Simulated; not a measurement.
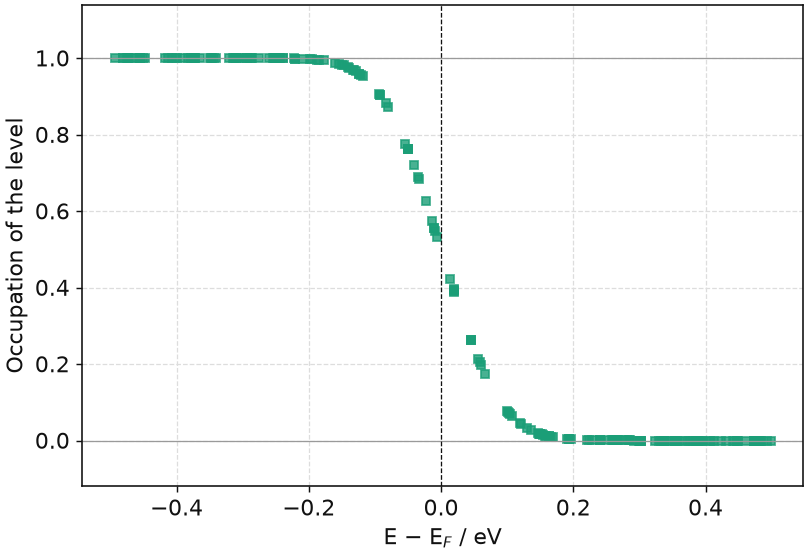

Occupations of the one-electron levels of the k mesh against their energy, from a run on Cr₃PdN, space group Pm-3m (No. 221), 5 atoms in the cell, with the program.

Name the smearing function and its width.

Answer. Gaussian smearing with a width of 0.1 eV. The occupations stay between 0 and 1 and die off fast, as an error function; the slope at the Fermi level is 1/(√π × width).

Time and hardware: the run behind this (5 atoms in its input) took 3.3 min of wall time on one thread of Arm Neoverse V1. The host was shared, and the program was a development build.
